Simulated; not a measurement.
# Relaxation around a Cs vacancy in CsBr

A Cs vacancy in CsBr, a crystal with space group Pm3̄m: charge state +1, in a supercell of 53 atoms whose total spin moment was set to 2 μB. The atoms were relaxed with PBEsol.

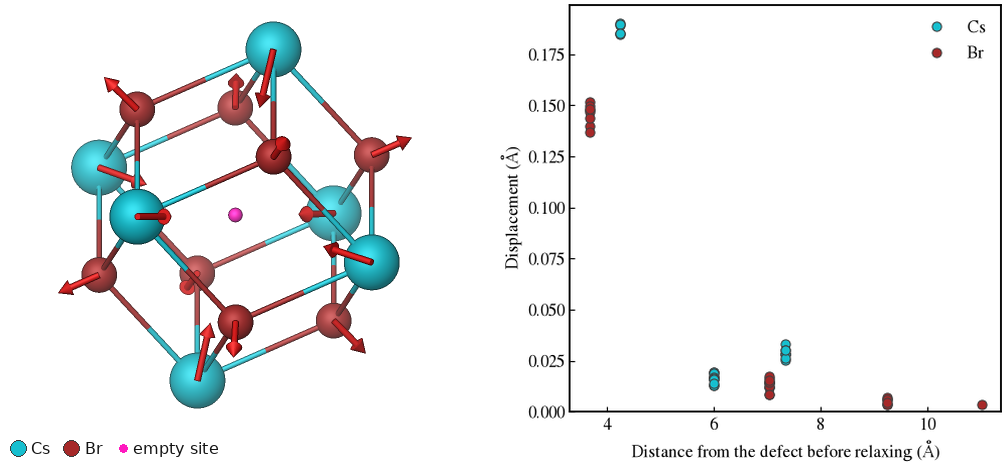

Left: the surroundings of the defect before relaxing, with arrows 8 times as long as the displacements. Right: how far each atom moves.

The nearest neighbours of the empty site are eight Br. Their distance from it grows from 3.67 to 3.82 Å on average. The largest displacement is 0.19 Å; beyond 6.4 Å, half the shortest distance between a defect and its periodic image, no atom moves by more than 0.04 Å.

The run (relaxation of atoms, PBEsol, spin-polarised, Cs26Br27, 53 atoms, charge +1, k-mesh 1×1×1, cutoff 420 eV) took 7.6 min on 4 threads of Arm Neoverse V1, shared host.
